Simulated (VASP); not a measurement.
# AlN: accuracy against cost in the smearing and plane-wave cutoff, part 2 of 3

A convergence test on AlN: the smearing and plane-wave cutoff. The atoms are off their equilibrium sites, so that forces can be compared too. The series runs use r2SCAN. The atoms of the start are displaced at random from the sites of a F-43m cell.

VASP 6.6.1; r2SCAN; plane waves and PAW (Al, N).

So far. Step 6 (Smearing: ISMEAR = -1, SIGMA = 0.5): Against the run before the energy at zero width moves by +3.58 meV an atom and the pressure by +0.05 GPa, after 12 cycles in 3.2 min. The entropy term T·S comes to 10.40 meV an atom in size.

### Step 7. Smearing: ISMEAR = 1, SIGMA = 0.01

Contents of INCAR:

```
SYSTEM = AlN
PREC = Accurate
ENCUT = 520
EDIFF = 1E-06
NELM = 100
ISMEAR = 1
SIGMA = 0.01
LREAL = .FALSE.
ALGO = Normal
METAGGA = R2SCAN
LASPH = .TRUE.
NBANDS = 10
LORBIT = 11
LWAVE = .FALSE.
LCHARG = .FALSE.
KPAR = 2
ISIF = 2
```

Contents of POSCAR:

```
AlN
1.0
    0.0000000000      2.1839935596      2.1839935596
    2.1839935596      0.0000000000      2.1839935596
    2.1839935596      2.1839935596      0.0000000000
Al N
1 1
Direct
    0.0003530000     -0.0059770000      0.0112680000
    0.7477940000      0.7561980000      0.7419040000
```

Contents of KPOINTS:

```
Automatic mesh
0
Gamma
9 9 9
0 0 0
```

PAW data sets: Al and N (PBE family, release 64).

The run is started by

```bash
mpirun -np 2 vasp_std
```

Output:

```text
[... set-up lines as in an earlier step ...]
 entering main loop
       N       E                     dE             d eps       ncg     rms          rms(c)
DAV:   1     0.586448073309E+01    0.58645E+01   -0.40672E+03  7508   0.689E+02
DAV:   2    -0.225579582381E+02   -0.28422E+02   -0.27187E+02  8934   0.147E+02
DAV:   3    -0.234958343598E+02   -0.93788E+00   -0.93673E+00  8536   0.265E+01
[... 3 cycles as in an earlier step ...]
DAV:   7    -0.191352781920E+02   -0.11197E+00   -0.42013E-01  8002   0.481E+00    0.239E+00
[... 1 cycle as in an earlier step ...]
DAV:   9    -0.191560940228E+02    0.14074E-02   -0.56722E-03  8332   0.509E-01    0.148E-01
DAV:  10    -0.191562384630E+02   -0.14444E-03   -0.41240E-04  7786   0.158E-01    0.277E-02
DAV:  11    -0.191562269307E+02    0.11532E-04   -0.41121E-05  8304   0.412E-02    0.122E-02
DAV:  12    -0.191562266043E+02    0.32640E-06   -0.30724E-06  7492   0.151E-02
   1 F= -.19156227E+02 E0= -.19156227E+02  d E =0.795490E-06
```

It took 3.6 min on 2 MPI ranks of AMD EPYC 7R43, shared host; peak memory 0.31 GiB.

Parts of OUTCAR (step 7):

```text
  Total        0.0530308     -0.0004011      0.0479664      0.2173486     -0.1798630     -0.4381859
  in kB        4.0780677     -0.0308448      3.6886182     16.7141167    -13.8314677    -33.6965130
  external PRESSURE =       2.5786137 kB  Pullay stress =       0.0000000 kB

  FREE ENERGIE OF THE ION-ELECTRON SYSTEM (eV)
  ---------------------------------------------------
  free  energy   TOTEN  =       -19.1562266043 eV

  energy  without entropy=      -19.1562273998  energy(sigma->0) =      -19.15622687

[... 3 parts as in an earlier step ...]

[... 1 further part left out ...]
[key lines of the parts left out:]
E-fermi :   5.8304
```

Methfessel-Paxton smearing is not meant for a cell with a gap.

Against the first of the series the energy at zero width stays within 0.01 meV an atom and the pressure within 0.01 GPa, after 12 cycles in 3.6 min. The entropy term T·S comes to 0.00 meV an atom in size.

### Step 8. Smearing: ISMEAR = 1, SIGMA = 0.05

INCAR: that of step 7 with these lines changed.

```diff
@@ -6,3 +6,3 @@
 ISMEAR = 1
-SIGMA = 0.01
+SIGMA = 0.05
 LREAL = .FALSE.
```

POSCAR is that of step 7.

KPOINTS is that of step 7.

The run is started by

```bash
mpirun -np 2 vasp_std
```

Output:

```text
[... set-up lines as in an earlier step ...]
 entering main loop
       N       E                     dE             d eps       ncg     rms          rms(c)
DAV:   1     0.586444761078E+01    0.58644E+01   -0.40672E+03  7508   0.689E+02
DAV:   2    -0.225579500706E+02   -0.28422E+02   -0.27191E+02  8934   0.147E+02
DAV:   3    -0.234958211407E+02   -0.93787E+00   -0.93673E+00  8536   0.265E+01
DAV:   4    -0.235010094332E+02   -0.51883E-02   -0.51880E-02  8188   0.212E+00
[...]
DAV:  10    -0.191562286710E+02   -0.14444E-03   -0.41241E-04  7786   0.158E-01    0.277E-02
DAV:  11    -0.191562171377E+02    0.11533E-04   -0.41122E-05  8304   0.412E-02    0.122E-02
DAV:  12    -0.191562168122E+02    0.32543E-06   -0.30723E-06  7492   0.151E-02
   1 F= -.19156217E+02 E0= -.19156226E+02  d E =0.270314E-04
```

Wall time 3.8 min (2 MPI ranks); peak memory 0.31 GiB.

From OUTCAR (step 8):

```text
  Total        0.0531191     -0.0005622      0.0480772      0.2174069     -0.1797667     -0.4382988
  in kB        4.0848589     -0.0432339      3.6971350     16.7185987    -13.8240622    -33.7051950
  external PRESSURE =       2.5795867 kB  Pullay stress =       0.0000000 kB

 POSITION                                       TOTAL-FORCE (eV/Angst)
 -----------------------------------------------------------------------------------
      2.19555      0.02538      2.17171        -0.302493     -0.743895      0.367424
      3.27185      3.25349      3.28471         0.302493      0.743895     -0.367424
 -----------------------------------------------------------------------------------
    total drift:                                0.005882      0.010882     -0.005399

  FREE ENERGIE OF THE ION-ELECTRON SYSTEM (eV)
  ---------------------------------------------------
  free  energy   TOTEN  =       -19.1562168122 eV

  energy  without entropy=      -19.1562438436  energy(sigma->0) =      -19.15622582

[... 2 parts as in an earlier step ...]

[... 1 further part left out ...]
[key lines of the parts left out:]
E-fermi :   5.8475
```

Against the run before the energy at zero width stays within 0.01 meV an atom and the pressure within 0.01 GPa, after 12 cycles in 3.8 min. The entropy term T·S comes to 0.01 meV an atom in size.

### Step 9. Smearing: ISMEAR = 1, SIGMA = 0.1

INCAR: that of step 8 with these lines changed.

```diff
@@ -6,3 +6,3 @@
 ISMEAR = 1
-SIGMA = 0.05
+SIGMA = 0.1
 LREAL = .FALSE.
```

POSCAR is that of step 8.

KPOINTS is that of step 8.

The run is started by

```bash
mpirun -np 2 vasp_std
```

Output:

```text
[... set-up lines as in an earlier step ...]
 entering main loop
       N       E                     dE             d eps       ncg     rms          rms(c)
DAV:   1     0.586441966426E+01    0.58644E+01   -0.40672E+03  7508   0.689E+02
DAV:   2    -0.225579354034E+02   -0.28422E+02   -0.27198E+02  8934   0.147E+02
DAV:   3    -0.234957509741E+02   -0.93782E+00   -0.93671E+00  8536   0.265E+01
DAV:   4    -0.235009396056E+02   -0.51886E-02   -0.51883E-02  8188   0.212E+00
[...]
DAV:  10    -0.191561677145E+02   -0.14444E-03   -0.41243E-04  7786   0.158E-01    0.277E-02
DAV:  11    -0.191561561805E+02    0.11534E-04   -0.41135E-05  8304   0.412E-02    0.122E-02
DAV:  12    -0.191561558536E+02    0.32681E-06   -0.30703E-06  7492   0.151E-02
   1 F= -.19156156E+02 E0= -.19156221E+02  d E =0.194994E-03
```

It took 3.7 min on 2 MPI ranks; peak memory 0.31 GiB.

OUTCAR, selected parts (step 9):

```text
  Total        0.0516891      0.0021428      0.0467333      0.2167047     -0.1789761     -0.4402584
  in kB        3.9748954      0.1647805      3.5937956     16.6646008    -13.7632687    -33.8558854
  external PRESSURE =       2.5778238 kB  Pullay stress =       0.0000000 kB

 POSITION                                       TOTAL-FORCE (eV/Angst)
 -----------------------------------------------------------------------------------
      2.19555      0.02538      2.17171        -0.303295     -0.742032      0.368122
      3.27185      3.25349      3.28471         0.303295      0.742032     -0.368122
 -----------------------------------------------------------------------------------
    total drift:                                0.005889      0.010873     -0.005404

  FREE ENERGIE OF THE ION-ELECTRON SYSTEM (eV)
  ---------------------------------------------------
  free  energy   TOTEN  =       -19.1561558536 eV

  energy  without entropy=      -19.1563508479  energy(sigma->0) =      -19.15622085

[... 2 parts as in an earlier step ...]

[... 1 further part left out ...]
[key lines of the parts left out:]
E-fermi :   5.8515
```

Against the run before the energy at zero width stays within 0.01 meV an atom and the pressure within 0.01 GPa, after 12 cycles in 3.7 min. The entropy term T·S comes to 0.10 meV an atom in size.

### Step 10. Smearing: ISMEAR = 1, SIGMA = 0.2

INCAR: that of step 9 with these lines changed.

```diff
@@ -6,3 +6,3 @@
 ISMEAR = 1
-SIGMA = 0.1
+SIGMA = 0.2
 LREAL = .FALSE.
```

POSCAR is that of step 9.

KPOINTS is that of step 9.

The run is started by

```bash
mpirun -np 2 vasp_std
```

Output:

```text
[... set-up lines as in an earlier step ...]
 entering main loop
       N       E                     dE             d eps       ncg     rms          rms(c)
DAV:   1     0.586435666105E+01    0.58644E+01   -0.40672E+03  7508   0.689E+02
DAV:   2    -0.225578146928E+02   -0.28422E+02   -0.27199E+02  8934   0.147E+02
DAV:   3    -0.234951967272E+02   -0.93738E+00   -0.93637E+00  8536   0.265E+01
DAV:   4    -0.235003882949E+02   -0.51916E-02   -0.51913E-02  8188   0.212E+00
[...]
DAV:  10    -0.191557850916E+02   -0.14444E-03   -0.41253E-04  7786   0.158E-01    0.277E-02
DAV:  11    -0.191557735591E+02    0.11533E-04   -0.41172E-05  8304   0.412E-02    0.122E-02
DAV:  12    -0.191557732329E+02    0.32619E-06   -0.30606E-06  7486   0.151E-02
   1 F= -.19155773E+02 E0= -.19156187E+02  d E =0.123998E-02
```

It took 3.9 min on 2 MPI ranks; peak memory 0.31 GiB; 7.8 min of CPU time.

From OUTCAR (step 10):

```text
  Total        0.0498247      0.0048991      0.0455594      0.2179596     -0.1790944     -0.4445941
  in kB        3.8315246      0.3767399      3.5035212     16.7611016    -13.7723640    -34.1892994
  external PRESSURE =       2.5705953 kB  Pullay stress =       0.0000000 kB

 POSITION                                       TOTAL-FORCE (eV/Angst)
 -----------------------------------------------------------------------------------
      2.19555      0.02538      2.17171        -0.303409     -0.738029      0.366912
      3.27185      3.25349      3.28471         0.303409      0.738029     -0.366912
 -----------------------------------------------------------------------------------
    total drift:                                0.005898      0.010859     -0.005405

  FREE ENERGIE OF THE ION-ELECTRON SYSTEM (eV)
  ---------------------------------------------------
  free  energy   TOTEN  =       -19.1557732329 eV

  energy  without entropy=      -19.1570132080  energy(sigma->0) =      -19.15618656

[... 2 parts as in an earlier step ...]

[... 1 further part left out ...]
[key lines of the parts left out:]
E-fermi :   5.8659
```

Against the run before the energy at zero width moves by +0.02 meV an atom while the pressure stays within 0.01 GPa, after 12 cycles in 3.9 min. The entropy term T·S comes to 0.62 meV an atom in size.

### Step 11. Smearing: ISMEAR = 1, SIGMA = 0.5

INCAR: that of step 10 with these lines changed.

```diff
@@ -6,3 +6,3 @@
 ISMEAR = 1
-SIGMA = 0.2
+SIGMA = 0.5
 LREAL = .FALSE.
```

POSCAR is that of step 10.

KPOINTS is that of step 10.

The run is started by

```bash
mpirun -np 2 vasp_std
```

Output:

```text
[... set-up lines as in an earlier step ...]
 entering main loop
       N       E                     dE             d eps       ncg     rms          rms(c)
DAV:   1     0.586367866933E+01    0.58637E+01   -0.40672E+03  7508   0.689E+02
DAV:   2    -0.225531379390E+02   -0.28417E+02   -0.27185E+02  8934   0.147E+02
DAV:   3    -0.234847692012E+02   -0.93163E+00   -0.92961E+00  8536   0.264E+01
DAV:   4    -0.234899576105E+02   -0.51884E-02   -0.51880E-02  8188   0.212E+00
[...]
DAV:  10    -0.191493257514E+02   -0.14445E-03   -0.41153E-04  7788   0.158E-01    0.274E-02
DAV:  11    -0.191493143132E+02    0.11438E-04   -0.41402E-05  8306   0.412E-02    0.119E-02
DAV:  12    -0.191493140342E+02    0.27896E-06   -0.29414E-06  7470   0.149E-02
   1 F= -.19149314E+02 E0= -.19155904E+02  d E =0.197691E-01
```

Wall time 3.7 min (2 MPI ranks); peak memory 0.32 GiB; 7.2 min of CPU time.

Parts of OUTCAR (step 11):

```text
  Total        0.0432474      0.0020209      0.0393538      0.2274682     -0.1866276     -0.4642632
  in kB        3.3257275      0.1554048      3.0263086     17.4923141    -14.3516703    -35.7018557
  external PRESSURE =       2.1691470 kB  Pullay stress =       0.0000000 kB

 POSITION                                       TOTAL-FORCE (eV/Angst)
 -----------------------------------------------------------------------------------
      2.19555      0.02538      2.17171        -0.298075     -0.718389      0.358846
      3.27185      3.25349      3.28471         0.298075      0.718389     -0.358846
 -----------------------------------------------------------------------------------
    total drift:                                0.005914      0.010789     -0.005399

  FREE ENERGIE OF THE ION-ELECTRON SYSTEM (eV)
  ---------------------------------------------------
  free  energy   TOTEN  =       -19.1493140342 eV

  energy  without entropy=      -19.1690831074  energy(sigma->0) =      -19.15590373

[... 2 parts as in an earlier step ...]

[... 1 further part left out ...]
[key lines of the parts left out:]
E-fermi :   5.8634
```

Against the run before the energy at zero width moves by +0.14 meV an atom and the pressure by -0.04 GPa, after 12 cycles in 3.7 min. The entropy term T·S comes to 9.88 meV an atom in size.

### Step 12. Smearing: ISMEAR = -5

INCAR: that of step 11 with these lines changed.

```diff
@@ -5,4 +5,4 @@
 NELM = 100
-ISMEAR = 1
-SIGMA = 0.5
+ISMEAR = -5
+SIGMA = 0.05
 LREAL = .FALSE.
```

POSCAR is that of step 11.

KPOINTS is that of step 11.

The run is started by

```bash
mpirun -np 2 vasp_std
```

Output:

```text
[... set-up lines as in an earlier step ...]
 entering main loop
       N       E                     dE             d eps       ncg     rms          rms(c)
DAV:   1     0.589065855619E+01    0.58907E+01   -0.40672E+03  7508   0.689E+02
DAV:   2    -0.225579582381E+02   -0.28449E+02   -0.27739E+02  8934   0.148E+02
[... 10 cycles as in an earlier step ...]
   1 F= -.19156227E+02 E0= -.19156227E+02  d E =0.000000E+00
```

Run time: 3.4 min. Hardware: 2 MPI ranks; peak memory 0.32 GiB.

From OUTCAR (step 12):

```text
  Total        0.0530308     -0.0004011      0.0479664      0.2173486     -0.1798630     -0.4381859
  in kB        4.0780670     -0.0308447      3.6886176     16.7141167    -13.8314677    -33.6965126
  external PRESSURE =       2.5786133 kB  Pullay stress =       0.0000000 kB

[... 5 parts as in an earlier step ...]

[... 1 further part left out ...]
[key lines of the parts left out:]
E-fermi :   5.8451
```

Against the first of the series the energy at zero width stays within 0.01 meV an atom and the pressure within 0.01 GPa, after 12 cycles in 3.4 min.

### Step 13. The smearing series as a table

This step: convergence of r2SCAN results with the smearing; plane waves and PAW (VASP 6.6.1).

No new run; the numbers come from the runs before.

Differences are taken from the run with ISMEAR = -1, SIGMA = 0.01. Results of the series, by row:

```csv
setting,status,energy less the reference (meV/atom),pressure (GPa),largest force difference (meV/Å),gap (eV),SCF cycles,wall time (s)
"ISMEAR = -1, SIGMA = 0.01",converged,0,0.2579,0,3.992,12,178
"ISMEAR = -1, SIGMA = 0.05",converged,0,0.2579,0,3.992,12,173
"ISMEAR = -1, SIGMA = 0.1",converged,0,0.2579,0,3.992,12,168
"ISMEAR = -1, SIGMA = 0.2",converged,0.002445,0.2579,0.002,3.992,12,188
"ISMEAR = -1, SIGMA = 0.5",converged,3.582,0.3105,1.045,3.996,12,194
"ISMEAR = 1, SIGMA = 0.01",converged,2.65e-4,0.2579,0,3.992,12,215.1
"ISMEAR = 1, SIGMA = 0.05",converged,7.90e-4,0.258,0.087,3.992,12,227.1
"ISMEAR = 1, SIGMA = 0.1",converged,0.003275,0.2578,1.91,3.992,12,220.1
"ISMEAR = 1, SIGMA = 0.2",converged,0.02042,0.2571,5.913,3.993,12,236.1
"ISMEAR = 1, SIGMA = 0.5",converged,0.1618,0.2169,25.55,3.997,12,219.1
ISMEAR = -5,converged,0,0.2579,0,3.992,12,202
```

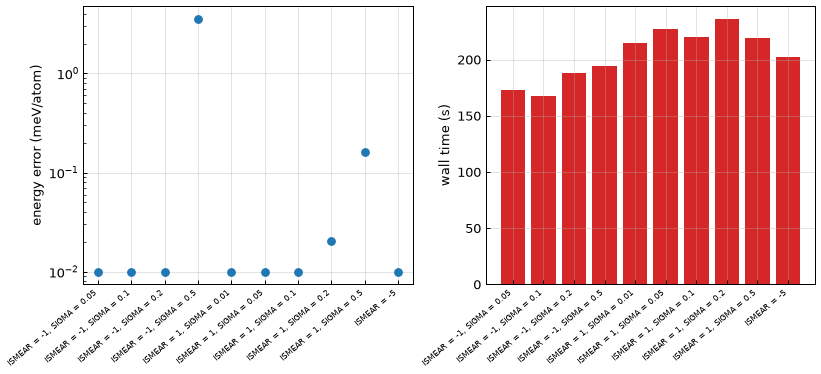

The energy error in size, against the reference run (errors under 0.01 are drawn at 0.01), and the wall time by setting.

### Step 14. Plane-wave cutoff: ENCUT = 240

This step: r2SCAN; plane waves and PAW (Al, N) (VASP 6.6.1).

The basis grows with ENCUT, and energy and stress both move with it.

INCAR: that of step 12 with these lines changed.

```diff
@@ -2,6 +2,6 @@
 PREC = Accurate
-ENCUT = 520
+ENCUT = 240
 EDIFF = 1E-06
 NELM = 100
-ISMEAR = -5
+ISMEAR = -1
 SIGMA = 0.05
```

POSCAR is that of step 12.

KPOINTS is that of step 12.

The run is started by

```bash
mpirun -np 2 vasp_std
```

Output:

```text
[... set-up lines as in an earlier step ...]
 entering main loop
       N       E                     dE             d eps       ncg     rms          rms(c)
DAV:   1    -0.115064664920E+02   -0.11506E+02   -0.27936E+03  9118   0.354E+02
DAV:   2    -0.226497985768E+02   -0.11143E+02   -0.10907E+02  8498   0.816E+01
DAV:   3    -0.228311371856E+02   -0.18134E+00   -0.18122E+00  8410   0.893E+00
DAV:   4    -0.228316115506E+02   -0.47437E-03   -0.47435E-03  8046   0.540E-01
DAV:   5    -0.228316145543E+02   -0.30037E-05   -0.30036E-05  8384   0.410E-02    0.936E+00
DAV:   6    -0.190676751660E+02    0.37639E+01   -0.52543E+00  7754   0.119E+01    0.521E+00
DAV:   7    -0.191359685332E+02   -0.68293E-01   -0.34380E-01  8104   0.382E+00    0.302E+00
DAV:   8    -0.191374362041E+02   -0.14677E-02   -0.15958E-02  7482   0.992E-01    0.554E-01
DAV:   9    -0.191370366223E+02    0.39958E-03   -0.18670E-03  8180   0.253E-01    0.872E-02
DAV:  10    -0.191371299159E+02   -0.93294E-04   -0.78322E-05  7780   0.706E-02    0.284E-02
DAV:  11    -0.191371258936E+02    0.40223E-05   -0.34437E-06  7564   0.118E-02    0.213E-02
DAV:  12    -0.191371237695E+02    0.21241E-05   -0.73475E-07  6980   0.714E-03    0.107E-02
DAV:  13    -0.191371259017E+02   -0.21322E-05   -0.22167E-07  3846   0.299E-03    0.980E-04
DAV:  14    -0.191371257267E+02    0.17502E-06   -0.11704E-08  3788   0.928E-04
   1 F= -.19137126E+02 E0= -.19137126E+02  d E =-.296020E-10
```

Elapsed: 56 s, on 2 MPI ranks; peak memory 0.19 GiB; 1.8 min of CPU time.

Parts of OUTCAR (step 14):

```text
   ENCUT  =  240.0 eV  17.64 Ry    4.20 a.u.   3.90  3.90  3.90*2*pi/ulx,y,z

   NELECT =       8.0000    total number of electrons

 E-fermi :   6.9388

 k-point     1 :       0.0000    0.0000    0.0000
  band No.  band energies     occupation
      1     -10.3494      2.00000
      2       5.6464      2.00000
      3       5.8432      2.00000
      4       5.9438      2.00000
      5      10.3431      0.00000
      6      19.2512      0.00000
      7      19.2661      0.00000
      8      19.2977      0.00000
      9      24.3318      0.00000
    ...

  Total       -5.8122058     -5.8677794     -5.8176383      0.2440338     -0.2003261     -0.4985925
  in kB     -446.9588149   -451.2324337   -447.3765758     18.7662042    -15.4050861    -38.3417785
  external PRESSURE =    -448.5226081 kB  Pullay stress =       0.0000000 kB

 POSITION                                       TOTAL-FORCE (eV/Angst)
 -----------------------------------------------------------------------------------
      2.19555      0.02538      2.17171        -0.323498     -0.791459      0.391693
      3.27185      3.25349      3.28471         0.323498      0.791459     -0.391693
 -----------------------------------------------------------------------------------
    total drift:                               -0.012096     -0.018947      0.010892

  FREE ENERGIE OF THE ION-ELECTRON SYSTEM (eV)
  ---------------------------------------------------
  free  energy   TOTEN  =       -19.1371257267 eV

  energy  without entropy=      -19.1371257266  energy(sigma->0) =      -19.13712573

[... 5 parts as in an earlier step ...]

[... 11 further parts left out ...]
```

This step gave:

```
SCF cycles                     : 14
free energy (TOTEN)            : -19.14 eV
Fermi energy                   : 6.939 eV
pressure                       : -44.85 GPa
gap on the k-mesh              : 3.879 eV
least direct gap on the k-mesh : 4.399 eV
```

The series starts at -9.5686 eV an atom and -44.85 GPa, after 14 cycles in 56 s.

(Part 2 of 3 ends here.)

[Lines on the potential files, build, host, timing and source positions are cut from VASP's logs without a mark.]

[Logs are printed without paths, hosts, clocks, repeated set-up lines and the standing remarks that a program may print on its own settings, such as how far it seeks lower states.]

[Hosts, paths, dates, database ids (printed as entryN), source tags and the programs' standing remarks are cut or masked in the printed files.]

[A measured line is paired with the nearest computed mode of its activity, which favours agreement.]

[In band tables of VASP the shares of atoms and orbitals are scaled to a sum of 1 inside the atoms' spheres.]
